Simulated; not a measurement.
## Run report: ZnAg, phonon calculation (part 1 of 2)

- system: ZnAg (Pm-3m, 2 atoms in the cell)
- method: DFT, LDA, plane waves, PAW, no spin polarisation

The structure derives from an entry of the Crystallography Open Database.

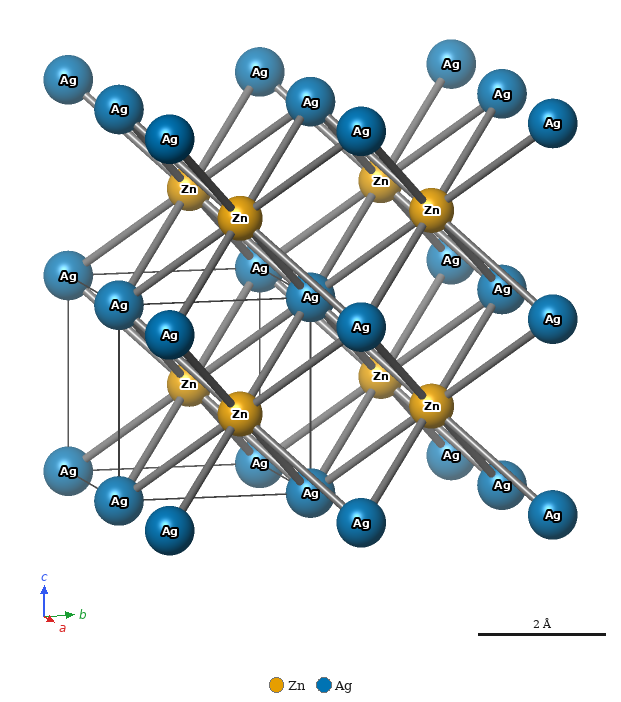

The structure as given in the input (ball-and-stick view of the cell of the calculation, repeated 2 × 2 × 2, seen slightly off an axis). An atom can appear more than once, as a periodic image.

## The input
```yaml
crystal:
  lattice:
    - [3.13388439967, 0.0, 0.0]
    - [0.0, 3.13388439967, 0.0]
    - [0.0, 0.0, 3.13388439967]
  atoms:
    - { symbol: Zn, position: [0.5, 0.5, 0.5] }
    - { symbol: Ag, position: [0.0, 0.0, 0.0] }
kpoints:
  mp_grid: { grid: [12, 12, 12] }
scf:
  occupations: { method: fermi_dirac, width: 0.1 }
hamiltonian:
  xc: lda
  pseudopotentials: { kind: paw }
phonons:
  qmesh: [2, 2, 2]
  qpath:
    path:
      - [0.0, 0.0, 0.0]
      - [0.0, 0.5, 0.0]
      - [0.5, 0.5, 0.0]
      - [0.0, 0.0, 0.0]
      - [0.5, 0.5, 0.5]
      - [0.0, 0.5, 0.0]
      - [0.5, 0.5, 0.5]
      - [0.5, 0.5, 0.0]
    npoints: 6
  temperatures: { t_min: 0, t_max: 1000, t_step: 100 }
basis:
  ecutwfc: "350 eV"
```

Launched with:
```bash
dft run input.yaml --threads 1 --pin off --max-ram 3072MiB --backend cpu --events-out ev --progress --plain --runs-dir out
```

## Log
```
Warning: basis.ecutwfc = 350 eV is below the records' recommended 420 eV, and the density's cutoff is lower with it unless basis.ecutrho_ratio is high enough to keep the records' density cutoff: compare with a run at a higher cutoff
Engine: dft, x86_64-unknown-linux-gnu
Pseudopotentials: kind: paw
Pseudopotential: Zn, paw, valence charge 12, recommended cutoff 420 eV (normal), Zn.paw
Pseudopotential: Ag, paw, valence charge 19, recommended cutoff 420 eV (normal), Ag.paw
Functional definition: SPW92
  exchange = slater_x
  correlation = pw_c
Crystal: 4 atoms, lattice volume = 61.557 Å³
Basis set: ecut = 350 eV, 927 PW (Γ)
Bands: 36, of which v1, the nominal top of the filled ones, is band 31 counted from 1 (30 counted from 0)
Symmetry: 32 space group operations
k-points: 112 of 864
Non-local potential: Zn, projectors of the file, l = 0: 2, l = 1: 2, l = 2: 3, l = 3: 1
Non-local potential: Ag, projectors of the file, l = 0: 3, l = 1: 2, l = 2: 2, l = 3: 1
PAW form: soft (Blöchl's): semilocal exchange-correlation on the pseudo side does not see the compensation charge
PAW frozen core: Zn, regenerated for the run's functional, and the local potential with it (the file was generated under x = pbe(κ = 0.804, μ = 0.2195149727645171), c = pbe(β = 0.06672455060314922))
PAW frozen core: Ag, regenerated for the run's functional, and the local potential with it (the file was generated under x = pbe(κ = 0.804, μ = 0.2195149727645171), c = pbe(β = 0.06672455060314922))
PAW one-centre angular grid: Zn, 590 points (default); XC on 64 Gauss nodes
PAW one-centre angular grid: Ag, 590 points (default); XC on 64 Gauss nodes
Initial density: handed on by an earlier stage of this run
Initial wavefunctions: those handed on with the density
Functional: x = slater, c = lda
SCF iter   1: F=—  HF=-21409.014408 eV  |F-HF|=—  |Δ(HF+E_count)|=         —  Δρ=2.14e-8  dr2=9.49e-14  ethr=1.01e-12  ⟨swp⟩=4.2  Hψ=12198  notcnv=0
preconditioner: auto → Kerker (q_TF=auto, 2.732 Å⁻¹)  [metal: Δε(μ)=0.101 eV  Ē_g=10.323 eV  σ=0.100 eV  W_gap=0.24  n_scr=16 (ndim 8)  ℏωp=32.1 eV  f_vac=0.000  D(μ)=0.98/eV (n_scr^D=2)]
SCF iter   2: F=-21409.014408 eV  HF=-21409.014408 eV  |F-HF|=7.28e-12  |Δ(HF+E_count)|=  7.28e-12  Δρ=1.38e-8  dr2=3.47e-14  ethr=1.00e-12  ⟨swp⟩=2.0  Hψ=7972  notcnv=0
SCF 1 converged in 2 iterations: F = -21409.014408 eV  dr2 = 3.47e-14
  greatest PAW one-centre occupation: 1.003 electrons in one spin orbital (limit 2), on the Ag atom at site 3 (counted from 0), in its partial waves of l = 0
phonons: the bands overlap, so this run is a metal and interpolates without the dipole-dipole term. If the crystal is really an insulator or semiconductor, its LO-TO splitting is missing
Symmetry: 2 space group operations
k-points: 242 of 864 (time reversal used)
iter 1 solved again at ethr=1.89e-7 eV; its pass at ethr=3.10e-3 eV (dr2=1.17e-4 eV) is discarded
SCF iter   1: F=—  HF=-21409.014400 eV  |F-HF|=—  |Δ(HF+E_count)|=         —  Δρ=1.54e-4  dr2=1.23e-5  ethr=1.89e-7  ⟨swp⟩=2.1  Hψ=35779  notcnv=0
SCF iter   2: F=—  HF=-21409.014400 eV  |F-HF|=—  |Δ(HF+E_count)|=   2.54e-7  Δρ=8.94e-5  dr2=4.05e-6  ethr=1.98e-8  ⟨swp⟩=1.0  Hψ=8710  notcnv=0
SCF iter   3: F=—  HF=-21409.014397 eV  |F-HF|=—  |Δ(HF+E_count)|=   2.89e-6  Δρ=1.62e-5  dr2=8.05e-8  ethr=6.54e-9  ⟨swp⟩=2.0  Hψ=13319  notcnv=0
SCF iter   4: F=—  HF=-21409.014397 eV  |F-HF|=—  |Δ(HF+E_count)|=   1.95e-8  Δρ=1.40e-5  dr2=7.63e-8  ethr=1.30e-10  ⟨swp⟩=2.0  Hψ=14832  notcnv=0
SCF iter   5: F=—  HF=-21409.014397 eV  |F-HF|=—  |Δ(HF+E_count)|=   4.30e-8  Δρ=1.89e-6  dr2=2.40e-9  ethr=1.23e-10  ⟨swp⟩=2.0  Hψ=13922  notcnv=0
SCF iter   6: F=—  HF=-21409.014397 eV  |F-HF|=—  |Δ(HF+E_count)|=  3.27e-10  Δρ=5.42e-7  dr2=3.26e-10  ethr=3.88e-12  ⟨swp⟩=2.3  Hψ=14593  notcnv=0
SCF iter   7: F=—  HF=-21409.014397 eV  |F-HF|=—  |Δ(HF+E_count)|=  6.55e-11  Δρ=2.20e-7  dr2=3.87e-11  ethr=1.00e-12  ⟨swp⟩=2.3  Hψ=12210  notcnv=0
SCF iter   8: F=—  HF=-21409.014397 eV  |F-HF|=—  |Δ(HF+E_count)|=  7.28e-12  Δρ=8.26e-8  dr2=6.27e-12  ethr=1.00e-12  ⟨swp⟩=5.0  Hψ=37360  notcnv=0
SCF iter   9: F=-21409.014397 eV  HF=-21409.014397 eV  |F-HF|=0.00e0  |Δ(HF+E_count)|=  7.28e-12  Δρ=3.52e-8  dr2=7.33e-13  ethr=1.00e-12  ⟨swp⟩=4.5  Hψ=30666  notcnv=0
SCF 2 converged in 9 iterations: F = -21409.014397 eV  dr2 = 7.33e-13
iter 1 solved again at ethr=8.63e-9 eV; its pass at ethr=3.10e-3 eV (dr2=5.35e-6 eV) is discarded
SCF iter   1: F=—  HF=-21409.014398 eV  |F-HF|=—  |Δ(HF+E_count)|=         —  Δρ=7.36e-5  dr2=2.21e-6  ethr=8.63e-9  ⟨swp⟩=3.0  Hψ=36996  notcnv=0
SCF iter   2: F=—  HF=-21409.014397 eV  |F-HF|=—  |Δ(HF+E_count)|=   5.16e-7  Δρ=4.01e-5  dr2=8.46e-7  ethr=3.56e-9  ⟨swp⟩=1.1  Hψ=9342  notcnv=0
SCF iter   3: F=—  HF=-21409.014397 eV  |F-HF|=—  |Δ(HF+E_count)|=   2.18e-7  Δρ=8.88e-6  dr2=6.61e-8  ethr=1.37e-9  ⟨swp⟩=2.0  Hψ=13968  notcnv=0
SCF iter   4: F=—  HF=-21409.014397 eV  |F-HF|=—  |Δ(HF+E_count)|=   1.29e-8  Δρ=3.67e-6  dr2=2.07e-8  ethr=1.07e-10  ⟨swp⟩=2.9  Hψ=16759  notcnv=0
SCF iter   5: F=—  HF=-21409.014397 eV  |F-HF|=—  |Δ(HF+E_count)|=   4.05e-9  Δρ=1.57e-6  dr2=2.34e-9  ethr=3.34e-11  ⟨swp⟩=2.2  Hψ=13505  notcnv=0
SCF iter   6: F=—  HF=-21409.014397 eV  |F-HF|=—  |Δ(HF+E_count)|=  2.95e-10  Δρ=1.28e-6  dr2=9.91e-10  ethr=3.77e-12  ⟨swp⟩=2.0  Hψ=14113  notcnv=0
SCF iter   7: F=—  HF=-21409.014397 eV  |F-HF|=—  |Δ(HF+E_count)|=  3.67e-10  Δρ=4.43e-7  dr2=2.35e-10  ethr=1.60e-12  ⟨swp⟩=2.0  Hψ=11904  notcnv=0
SCF iter   8: F=—  HF=-21409.014397 eV  |F-HF|=—  |Δ(HF+E_count)|=  6.55e-11  Δρ=1.20e-7  dr2=2.10e-11  ethr=1.00e-12  ⟨swp⟩=1.4  Hψ=8822  notcnv=0
SCF iter   9: F=-21409.014397 eV  HF=-21409.014397 eV  |F-HF|=1.09e-11  |Δ(HF+E_count)|=    0.00e0  Δρ=5.69e-8  dr2=1.27e-12  ethr=1.00e-12  ⟨swp⟩=5.0  Hψ=34537  notcnv=0
SCF 3 converged in 9 iterations: F = -21409.014397 eV  dr2 = 1.27e-12
Basis set: ecut = 350 eV, 929 PW (Γ), FFT grids on a1, a2, a2+a3
SCF iter   1: F=—  HF=-21409.014411 eV  |F-HF|=—  |Δ(HF+E_count)|=         —  Δρ=7.49e-8  dr2=1.45e-12  ethr=1.01e-12  ⟨swp⟩=5.0  Hψ=12635  notcnv=0
preconditioner: auto → Kerker (q_TF=auto, 2.732 Å⁻¹)  [metal: Δε(μ)=0.101 eV  Ē_g=10.236 eV  σ=0.100 eV  W_gap=0.24  n_scr=18 (ndim 8)  ℏωp=32.1 eV  f_vac=0.000  D(μ)=0.98/eV (n_scr^D=4)]
SCF iter   2: F=-21409.014411 eV  HF=-21409.014411 eV  |F-HF|=0.00e0  |Δ(HF+E_count)|=    0.00e0  Δρ=3.06e-8  dr2=3.55e-13  ethr=1.00e-12  ⟨swp⟩=3.0  Hψ=10500  notcnv=0
SCF 4 converged in 2 iterations: F = -21409.014411 eV  dr2 = 3.55e-13
k-points: 260 of 864 (time reversal used)
iter 1 solved again at ethr=1.73e-7 eV; its pass at ethr=3.10e-3 eV (dr2=1.07e-4 eV) is discarded
SCF iter   1: F=—  HF=-21409.014412 eV  |F-HF|=—  |Δ(HF+E_count)|=         —  Δρ=1.52e-4  dr2=1.19e-5  ethr=1.73e-7  ⟨swp⟩=2.0  Hψ=38612  notcnv=0
SCF iter   2: F=—  HF=-21409.014406 eV  |F-HF|=—  |Δ(HF+E_count)|=   5.34e-6  Δρ=8.87e-5  dr2=3.94e-6  ethr=1.92e-8  ⟨swp⟩=1.0  Hψ=9361  notcnv=0
SCF iter   3: F=—  HF=-21409.014399 eV  |F-HF|=—  |Δ(HF+E_count)|=   6.94e-6  Δρ=1.32e-5  dr2=6.13e-8  ethr=6.36e-9  ⟨swp⟩=2.0  Hψ=14059  notcnv=0
SCF iter   4: F=—  HF=-21409.014399 eV  |F-HF|=—  |Δ(HF+E_count)|=   4.86e-9  Δρ=3.06e-6  dr2=5.04e-9  ethr=9.89e-11  ⟨swp⟩=2.0  Hψ=16818  notcnv=0
SCF iter   5: F=—  HF=-21409.014399 eV  |F-HF|=—  |Δ(HF+E_count)|=  6.98e-10  Δρ=1.47e-6  dr2=1.10e-9  ethr=8.13e-12  ⟨swp⟩=2.0  Hψ=15508  notcnv=0
SCF iter   6: F=—  HF=-21409.014399 eV  |F-HF|=—  |Δ(HF+E_count)|=  3.31e-10  Δρ=7.28e-7  dr2=3.06e-10  ethr=1.77e-12  ⟨swp⟩=2.0  Hψ=15333  notcnv=0
SCF iter   7: F=—  HF=-21409.014399 eV  |F-HF|=—  |Δ(HF+E_count)|=  1.24e-10  Δρ=1.92e-7  dr2=4.36e-11  ethr=1.00e-12  ⟨swp⟩=2.0  Hψ=12093  notcnv=0
SCF iter   8: F=-21409.014399 eV  HF=-21409.014399 eV  |F-HF|=7.28e-12  |Δ(HF+E_count)|=  3.64e-12  Δρ=6.94e-8  dr2=4.35e-12  ethr=1.00e-12  ⟨swp⟩=5.0  Hψ=39000  notcnv=0
SCF 5 converged in 8 iterations: F = -21409.014399 eV  dr2 = 4.35e-12
iter 1 solved again at ethr=8.76e-9 eV; its pass at ethr=3.10e-3 eV (dr2=5.43e-6 eV) is discarded
SCF iter   1: F=—  HF=-21409.014401 eV  |F-HF|=—  |Δ(HF+E_count)|=         —  Δρ=7.47e-5  dr2=3.13e-6  ethr=8.76e-9  ⟨swp⟩=3.0  Hψ=39991  notcnv=0
SCF iter   2: F=—  HF=-21409.014400 eV  |F-HF|=—  |Δ(HF+E_count)|=   6.51e-7  Δρ=4.22e-5  dr2=1.23e-6  ethr=5.05e-9  ⟨swp⟩=1.0  Hψ=9353  notcnv=0
SCF iter   3: F=—  HF=-21409.014400 eV  |F-HF|=—  |Δ(HF+E_count)|=   3.37e-7  Δρ=7.23e-6  dr2=3.06e-8  ethr=1.98e-9  ⟨swp⟩=2.0  Hψ=15138  notcnv=0
SCF iter   4: F=—  HF=-21409.014400 eV  |F-HF|=—  |Δ(HF+E_count)|=   6.22e-9  Δρ=2.66e-6  dr2=4.56e-9  ethr=4.94e-11  ⟨swp⟩=2.1  Hψ=15014  notcnv=0
SCF iter   5: F=—  HF=-21409.014400 eV  |F-HF|=—  |Δ(HF+E_count)|=  9.90e-10  Δρ=1.86e-6  dr2=1.60e-9  ethr=7.35e-12  ⟨swp⟩=2.0  Hψ=15323  notcnv=0
SCF iter   6: F=—  HF=-21409.014400 eV  |F-HF|=—  |Δ(HF+E_count)|=  7.79e-10  Δρ=4.63e-7  dr2=1.68e-10  ethr=2.58e-12  ⟨swp⟩=2.0  Hψ=14891  notcnv=0
SCF iter   7: F=—  HF=-21409.014400 eV  |F-HF|=—  |Δ(HF+E_count)|=  3.27e-11  Δρ=1.04e-7  dr2=8.78e-12  ethr=1.00e-12  ⟨swp⟩=1.1  Hψ=9382  notcnv=0
SCF iter   8: F=-21409.014400 eV  HF=-21409.014400 eV  |F-HF|=7.28e-12  |Δ(HF+E_count)|=  3.64e-12  Δρ=8.22e-8  dr2=2.20e-12  ethr=1.00e-12  ⟨swp⟩=5.0  Hψ=37515  notcnv=0
SCF 6 converged in 8 iterations: F = -21409.014400 eV  dr2 = 2.20e-12
Basis set: ecut = 350 eV, 941 PW (Γ), FFT grids on a1, a2, 2a1−a2+a3
Symmetry: 96 space group operations
k-points: 44 of 864
SCF iter   1: F=—  HF=-21409.014411 eV  |F-HF|=—  |Δ(HF+E_count)|=         —  Δρ=8.80e-8  dr2=1.79e-12  ethr=1.01e-12  ⟨swp⟩=5.2  Hψ=5118  notcnv=0
preconditioner: auto → Kerker (q_TF=auto, 2.732 Å⁻¹)  [metal: Δε(μ)=0.101 eV  Ē_g=10.304 eV  σ=0.100 eV  W_gap=0.24  n_scr=14 (ndim 8)  ℏωp=32.1 eV  f_vac=0.000  D(μ)=0.98/eV (n_scr^D=0)]
SCF iter   2: F=-21409.014411 eV  HF=-21409.014411 eV  |F-HF|=0.00e0  |Δ(HF+E_count)|=    0.00e0  Δρ=3.54e-8  dr2=4.63e-13  ethr=1.00e-12  ⟨swp⟩=3.0  Hψ=4093  notcnv=0
SCF 7 converged in 2 iterations: F = -21409.014411 eV  dr2 = 4.63e-13
Symmetry: 6 space group operations
k-points: 98 of 864 (time reversal used)
iter 1 solved again at ethr=1.69e-7 eV; its pass at ethr=3.10e-3 eV (dr2=1.05e-4 eV) is discarded
```

Time and hardware: the run behind this took 93 s (wall time) on one thread of Intel Xeon 6975P-C (Granite Rapids), with a peak memory of 0.68 GiB. The host was shared, so the time is rough. The program was a development build.
